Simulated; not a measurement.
# Which axis? Three views of ZrIrSi

ZrIrSi, orthorhombic, space group Pnma (No. 62), with a = 6.483 Å, b = 3.918 Å and c = 7.321 Å. The picture shows the structure after relaxing cell and atoms with LDA.

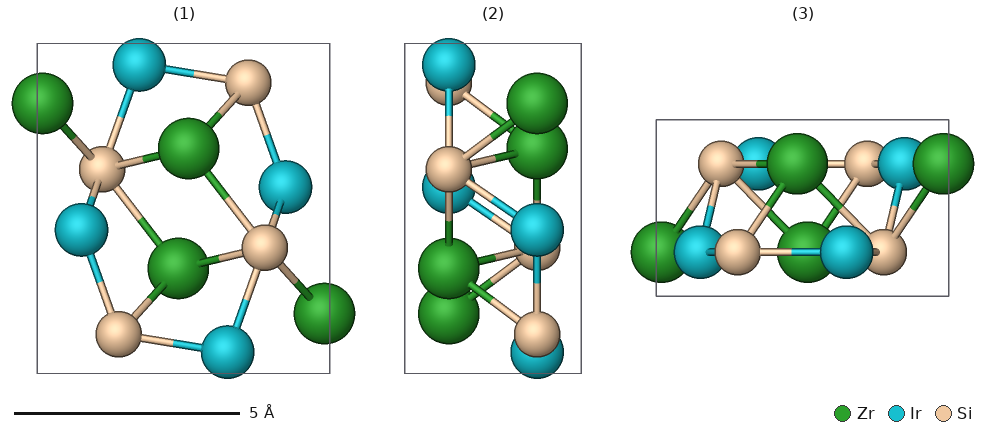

**Panel (1) looks down which axis?** Down b: its outline is spanned by a and c (6.48 by 7.32 Å), which the scale bar confirms.

**Panel (2) looks down which axis?** Down a: its outline is spanned by b and c (3.92 by 7.32 Å), which the scale bar confirms.

**Panel (3) looks down which axis?** Down c: its outline is spanned by a and b (6.48 by 3.92 Å), which the scale bar confirms.

Measured cost: 80 s on 8 threads of Arm Neoverse V2, shared host (cell relaxation, LDA, ZrSiIr, 12 atoms, k-mesh 6×10×6, cutoff 420 eV).
